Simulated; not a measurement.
**CoCl (quintet): one geometry, many settings**

Aim: run CoCl (quintet) at one geometry under a spread of methods and options, and see what each costs and gives.

Program: an electronic-structure code, Gaussian basis. Level of theory: the settings change from run to run. These are calculated values, not measurements.

16 further runs of the same task are left out: 3 for a known fault of the program, 5 that didn't finish, 8 set aside as unsound or not needed. Runs told in other sessions of the task aren't counted.

### 1 What is computed

The geometry is a PBE0/def2-TZVP stationary point (not a proven minimum) of the parent state, kept for this charge and spin.

2 atoms, charge 0, spin multiplicity 5.

Atoms are counted from 1 here; the program's logs count them from 0.

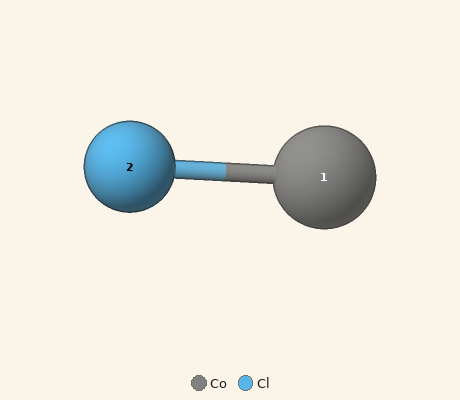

The structure; cobalt grey, chlorine blue; atoms are numbered from 1 in the order of the file.

### 2 HF (ROHF)/def2-mTZVP

in.yaml reads:

```yaml
crystal:
  periodic: [false, false, false]
  atoms:
    - {symbol: Co, position_ang: [0.000000, 0.000000, 0.000000]}
    - {symbol: Cl, position_ang: [0.000000, 0.000000, 2.092400]}
basis:
  gaussian: {orbitals: def2-mTZVP}
magnetization: {spin_polarized: false, initial_magnetization: 4}
hamiltonian: {xc: hf}
output: {orbitals: {seedname: orbitals}}
```

Started as:

```sh
$ dft run in.yaml --threads 1 --pin off --events-out ev --progress --plain --max-ram 2393MiB
```

The program printed (excerpt; [...] marks lines left out):

```text
Functional definition: HF
  name "HF"
  cite "Fock, Z. Phys. 61, 126 (1930) doi:10.1007/BF01340294"
  parent pbe
[...]
542 factors; integrals over basis functions are off by at most 4.3e-4 eV
[...]
mean field -50094.75759127 eV, -1840.9483860329 hartree, gradient 3.8e-6 eV, S^2 6.000000; 13 other end points of the search recorded, 0 dependent functions left out
reference -50094.75759127 eV, -1840.9483860329 hartree; 24, 20 occupied and 31, 35 virtual orbitals, 542 factors
Total energy: -50094.75759127 eV, -1840.9483860329 hartree
```

Run time: 3.5 s. Hardware: 1 thread of Intel Xeon 6975P-C, shared host.

### 3 MP2 on UHF/def2-SVP

in.yaml reads:

```yaml
crystal:
  periodic: [false, false, false]
  atoms:
    - {symbol: Co, position_ang: [0.000000, 0.000000, 0.000000]}
    - {symbol: Cl, position_ang: [0.000000, 0.000000, 2.092400]}
basis:
  gaussian: {orbitals: def2-SVP}
magnetization: {spin_polarized: true, initial_magnetization: 4}
correlation: {method: mp2, electrons: outside_noble_gas}
accuracy: high
```

Launched as before.

The program printed (excerpt; [...] marks lines left out):

```text
Functional definition: HF
  name "HF"
  cite "Fock, Z. Phys. 61, 126 (1930) doi:10.1007/BF01340294"
  parent pbe
[...]
894 factors; integrals over basis functions are off by at most 4.3e-9 eV
[...]
mean field -50085.72581371 eV, -1840.6164743297 hartree, gradient 2.6e-8 eV, S^2 6.005340; 18 other end points of the search recorded, 0 dependent functions left out
14 core orbitals not correlated: weight in the atoms' cores, before any rotation towards them, 1.000 or more for the frozen orbitals, at most 0.000 for the correlated occupied ones
reference -50085.72581371 eV, -1840.6164743297 hartree; 10, 6 occupied and 25, 29 virtual orbitals, 894 factors
second order -7.29075032 eV of doubles, -0.00000000 eV of singles
Total energy: -50093.01656403 eV, -1840.8844044619 hartree
```

It took 6.5 s on 1 thread of Intel Xeon 6975P-C, shared host.

From the report: ⟨S²⟩ of the determinant 6.005 (pure quintet: 6.00).

### 4 MRCISD+Q(relaxed)(8,6)/STO-3G

in.yaml reads:

```yaml
crystal:
  periodic: [false, false, false]
  atoms:
    - {symbol: Co, position_ang: [0.000000, 0.000000, 0.000000]}
    - {symbol: Cl, position_ang: [0.000000, 0.000000, 2.092400]}
basis:
  gaussian: {orbitals: STO-3G}
magnetization: {spin_polarized: false, initial_magnetization: 4}
correlation: {method: fic_mrcisd_q_relaxed, electrons: outside_noble_gas, active_space: {window: {electrons: 8, orbitals: 6}}}
```

Same command.

The program printed:

```text
Functional definition: HF
  name "HF"
  cite "Fock, Z. Phys. 61, 126 (1930) doi:10.1007/BF01340294"
  parent pbe
  exchange = exact_x
  correlation = 0
244 factors; integrals over basis functions are off by at most 6.0e-4 eV
mean field evaluation 1: about -49446.1595 eV, gradient 7.8e1 eV
mean field evaluation 2: about -49446.3212 eV, gradient 7.8e1 eV
mean field evaluation 4: about -49541.8677 eV, gradient 2.3e1 eV
mean field evaluation 8: about -49541.8679 eV, gradient 2.3e1 eV
mean field evaluation 16: about -49555.5422 eV, gradient 2.3e-4 eV
mean field evaluation 32: about -49555.7583 eV, gradient 2.6e-6 eV
mean field evaluation 64: about -49555.5422 eV, gradient 3.2e-4 eV
mean field evaluation 96: about -49549.2178 eV, gradient 1.4e0 eV
mean field evaluation 128: about -49555.7577 eV, gradient 3.9e-2 eV
mean field evaluation 160: about -49548.6997 eV, gradient 2.0e0 eV
mean field evaluation 192: about -49555.7567 eV, gradient 5.2e-2 eV
mean field evaluation 224: about -49539.8067 eV, gradient 3.4e0 eV
mean field evaluation 256: about -49555.6825 eV, gradient 1.7e-6 eV
a density is far from that of the atoms, so the factors are made again for it
255 factors; integrals over basis functions are off by at most 2.3e-5 eV
mean field evaluation 288: about -49555.5621 eV, gradient 1.7e-1 eV
mean field evaluation 320: about -49555.2649 eV, gradient 6.0e0 eV
mean field evaluation 352: about -49549.1827 eV, gradient 1.4e0 eV
mean field evaluation 384: about -49549.2280 eV, gradient 2.0e-2 eV
mean field evaluation 416: about -49555.6829 eV, gradient 1.7e-6 eV
mean field evaluation 448: about -49555.7426 eV, gradient 1.2e0 eV
mean field evaluation 480: about -49539.8102 eV, gradient 3.4e0 eV
mean field -49555.75879886 eV, -1821.1405457584 hartree, gradient 1.9e-6 eV, S^2 6.000000; 20 other end points of the search recorded, 0 dependent functions left out
[... 1 line left out ...]
state -49555.75889925 eV, -1821.1405494477 hartree
contracted CI cycle   1: correlation 0.00000000 eV, 0.0000000000 hartree, residual 4.88e0 eV
contracted CI cycle   2: correlation -0.99913777 eV, -0.0367176358 hartree, residual 1.63e0 eV
contracted CI cycle   3: correlation -1.11889088 eV, -0.0411184814 hartree, residual 4.23e-1 eV
contracted CI cycle   4: correlation -1.12700110 eV, -0.0414165265 hartree, residual 1.07e-1 eV
contracted CI cycle   5: correlation -1.12738717 eV, -0.0414307143 hartree, residual 4.23e-2 eV
contracted CI cycle   6: correlation -1.12745756 eV, -0.0414333012 hartree, residual 1.33e-2 eV
contracted CI cycle   7: correlation -1.12746397 eV, -0.0414335368 hartree, residual 4.48e-3 eV
contracted CI cycle   8: correlation -1.12746484 eV, -0.0414335686 hartree, residual 1.63e-3 eV
state -49555.75889925 eV, -1821.1405494477 hartree; corrected -49556.96829158 eV, -1821.1849937960 hartree
state -49549.23439240 eV, -1820.9007782434 hartree
contracted CI cycle   1: correlation -0.00000000 eV, -0.0000000000 hartree, residual 4.12e0 eV
contracted CI cycle   2: correlation -0.59221181 eV, -0.0217633827 hartree, residual 2.10e0 eV
contracted CI cycle   3: correlation -0.83422382 eV, -0.0306571600 hartree, residual 1.56e0 eV
contracted CI cycle   4: correlation -1.01386080 eV, -0.0372586971 hartree, residual 1.52e0 eV
contracted CI cycle   5: correlation -1.23959320 eV, -0.0455542100 hartree, residual 2.26e0 eV
contracted CI cycle   6: correlation -0.65172473 eV, -0.0239504420 hartree, residual 3.64e0 eV
contracted CI cycle   7: correlation -0.98888076 eV, -0.0363406977 hartree, residual 1.17e0 eV
contracted CI cycle   8: correlation -1.04184258 eV, -0.0382870086 hartree, residual 6.32e-1 eV
contracted CI cycle   9: correlation -1.06719413 eV, -0.0392186610 hartree, residual 6.47e-1 eV
contracted CI cycle  10: correlation -1.14514633 eV, -0.0420833512 hartree, residual 1.95e0 eV
contracted CI cycle  11: correlation -1.01331298 eV, -0.0372385652 hartree, residual 9.90e-1 eV
contracted CI cycle  12: correlation -1.04923617 eV, -0.0385587182 hartree, residual 5.53e-1 eV
[... 544 lines left out ...]
contracted CI cycle 254: correlation -1.12992343 eV, -0.0415239203 hartree, residual 1.96e0 eV
contracted CI cycle 255: correlation -0.37950686 eV, -0.0139466198 hartree, residual 4.45e0 eV
contracted CI cycle 256: correlation -0.79890108 eV, -0.0293590731 hartree, residual 1.35e0 eV
contracted CI cycle 257: correlation -0.87239577 eV, -0.0320599531 hartree, residual 1.01e0 eV
contracted CI cycle 258: correlation -0.99517699 eV, -0.0365720797 hartree, residual 2.18e0 eV
contracted CI cycle 259: correlation -0.55281821 eV, -0.0203156946 hartree, residual 3.10e0 eV
contracted CI cycle 260: correlation -0.72193821 eV, -0.0265307398 hartree, residual 1.10e0 eV
contracted CI cycle 261: correlation -0.81454300 eV, -0.0299339032 hartree, residual 1.33e0 eV
contracted CI cycle 262: correlation -0.99269994 eV, -0.0364810498 hartree, residual 2.33e0 eV
contracted CI cycle 263: correlation -1.36476504 eV, -0.0501541902 hartree, residual 2.83e0 eV
contracted CI cycle 264: correlation -0.54907662 eV, -0.0201781937 hartree, residual 2.42e0 eV
contracted CI cycle 265: correlation -0.77133164 eV, -0.0283459151 hartree, residual 1.57e0 eV
contracted CI cycle 266: correlation -0.90214469 eV, -0.0331532060 hartree, residual 1.73e0 eV
contracted CI cycle 267: correlation -1.18607447 eV, -0.0435874330 hartree, residual 3.30e0 eV
contracted CI cycle 268: correlation -0.56864516 eV, -0.0208973244 hartree, residual 2.42e0 eV
contracted CI cycle 269: correlation -0.72709960 eV, -0.0267204173 hartree, residual 1.37e0 eV
contracted CI cycle 270: correlation -0.80690089 eV, -0.0296530606 hartree, residual 1.08e0 eV
contracted CI cycle 271: correlation -0.93260180 eV, -0.0342724839 hartree, residual 2.00e0 eV
contracted CI cycle 272: correlation -0.53810701 eV, -0.0197750678 hartree, residual 2.54e0 eV
contracted CI cycle 273: correlation -0.66638725 eV, -0.0244892796 hartree, residual 1.14e0 eV
contracted CI cycle 274: correlation -0.73262168 eV, -0.0269233502 hartree, residual 1.14e0 eV
contracted CI cycle 275: correlation -0.92176363 eV, -0.0338741886 hartree, residual 2.68e0 eV
contracted CI cycle 276: correlation 1.94281389 eV, 0.0713970934 hartree, residual 7.79e0 eV
contracted CI cycle 277: correlation -0.61503824 eV, -0.0226022384 hartree, residual 3.40e0 eV
contracted CI cycle 278: correlation -0.88310694 eV, -0.0324535815 hartree, residual 1.57e0 eV
contracted CI cycle 279: correlation -0.94839832 eV, -0.0348529956 hartree, residual 9.47e-1 eV
contracted CI cycle 280: correlation -1.00596650 eV, -0.0369685872 hartree, residual 1.11e0 eV
contracted CI cycle 281: correlation -0.76531903 eV, -0.0281249555 hartree, residual 3.41e0 eV
contracted CI cycle 282: correlation -0.93306885 eV, -0.0342896477 hartree, residual 9.42e-1 eV
contracted CI cycle 283: correlation -0.96420721 eV, -0.0354339614 hartree, residual 6.91e-1 eV
contracted CI cycle 284: correlation -0.99143698 eV, -0.0364346368 hartree, residual 7.63e-1 eV
contracted CI cycle 285: correlation -1.14685483 eV, -0.0421461378 hartree, residual 2.82e0 eV
contracted CI cycle 286: correlation -0.90324480 eV, -0.0331936343 hartree, residual 1.29e0 eV
contracted CI cycle 287: correlation -0.96182157 eV, -0.0353462909 hartree, residual 1.03e0 eV
contracted CI cycle 288: correlation -1.07882721 eV, -0.0396461686 hartree, residual 1.79e0 eV
contracted CI cycle 289: correlation -1.34078848 eV, -0.0492730680 hartree, residual 2.41e0 eV
contracted CI cycle 290: correlation -0.65914411 eV, -0.0242230994 hartree, residual 2.50e0 eV
contracted CI cycle 291: correlation -0.85569284 eV, -0.0314461317 hartree, residual 1.33e0 eV
contracted CI cycle 292: correlation -1.00106770 eV, -0.0367885593 hartree, residual 1.75e0 eV
contracted CI cycle 293: correlation -0.14212379 eV, -0.0052229529 hartree, residual 5.83e0 eV
contracted CI cycle 294: correlation -0.67979389 eV, -0.0249819646 hartree, residual 1.86e0 eV
contracted CI cycle 295: correlation -0.78979086 eV, -0.0290242787 hartree, residual 1.20e0 eV
contracted CI cycle 296: correlation -0.91964008 eV, -0.0337961497 hartree, residual 1.88e0 eV
contracted CI cycle 297: correlation -0.35874307 eV, -0.0131835648 hartree, residual 3.91e0 eV
contracted CI cycle 298: correlation -0.64968225 eV, -0.0238753823 hartree, residual 1.48e0 eV
contracted CI cycle 299: correlation -0.73921656 eV, -0.0271657075 hartree, residual 1.06e0 eV
contracted CI cycle 300: correlation -0.83820365 eV, -0.0308034161 hartree, residual 1.53e0 eV
state -49541.81047837 eV, -1820.6279544348 hartree; corrected -49542.94764101 eV, -1820.6697443911 hartree
state -49555.75889925 eV, -1821.1405494477 hartree; corrected -49556.96829158 eV, -1821.1849937960 hartree
WARN: 2 active orbitals are nearly empty or full. The corrections depend on them more than the energy does, and are more stable in an active space without them
Total energy: -49556.96829158 eV, -1821.1849937960 hartree
```

Run time: 13 s. Hardware: 1 thread of Intel Xeon 6975P-C, shared host.

From the report: 5 determinants; active occupations 2.00, 2.00, 1.00, 1.00, 1.00, 1.00. The report marks this result as in doubt.

### 5 The runs in one table

 † marks a result that the program doubts.

| level | correlated | functions | energy (eV) | time |
| --- | --- | --- | --- | --- |
| HF (ROHF)/def2-mTZVP |  | 55 | -50094.7576 | 3.5 s |
| MP2 on UHF/def2-SVP | outside noble gas | 49 | -50093.0166 | 6.5 s |
| MRCISD+Q(relaxed)(8,6)/STO-3G † | outside noble gas | 27 | -49556.9683 | 13 s |

### 6 Outcome

```
quantity                                  value
    runs                                      3
quickest            HF (ROHF)/def2-mTZVP, 3.5 s
 slowest  MRCISD+Q(relaxed)(8,6)/STO-3G †, 13 s
```

What this shows: Total energies in different bases, with other cores or another treatment of relativity can't be set against each other. MRCISD+Q(relaxed)(8,6)/STO-3G † took 4 times as long as HF (ROHF)/def2-mTZVP; the jobs differ in more than the method.
